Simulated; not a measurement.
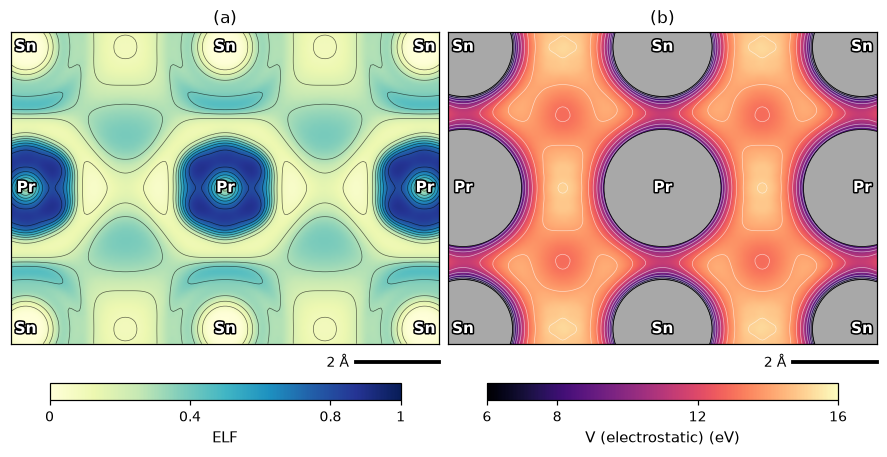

PrSn3. (a) electron localisation function; (b) electrostatic potential (local pseudopotential plus Hartree) felt by an electron on the (101̄) plane of the calculation cell. Grey discs cover the atomic cores in the potential map.

Space group Pm-3m; the SCF solution may not be the lowest one; Hubbard U of 3.53 eV on Pr f only; site moments Pr: +2.1 μB and −2.1 μB in one cell of 8 atoms (antiferromagnetic in this solution, which needn't be the ground state, with some nearest magnetic neighbours parallel and some opposed); spin-polarised.

These are results of DFT, PAW plane waves, PBE+U, not measurements.

Q: Describe what can be read from this map.

A:
- Atoms in the plane: Sn and Pr.
- Pr–Sn (3.38 Å): the ELF is about 0.20 at the midpoint (no shared electron pair shows on this line).
- The features right at Pr lie inside the PAW spheres, where the map follows smoothed inner orbitals and isn't to be read closely.
- Outside the cores the potential energy rises away from the atoms and is highest about 2.4 Å from the nearest atoms; its zero is arbitrary.

Q: How much charge does the calculation move between the atoms?

A: Electrons move from Pr towards Sn. Bader charges: Sn −0.40 and Pr +1.21 e.

Time and hardware: the run behind this (8 atoms in its input) took 8.5 min of wall time on one thread (processor not recorded). The program was a development build.
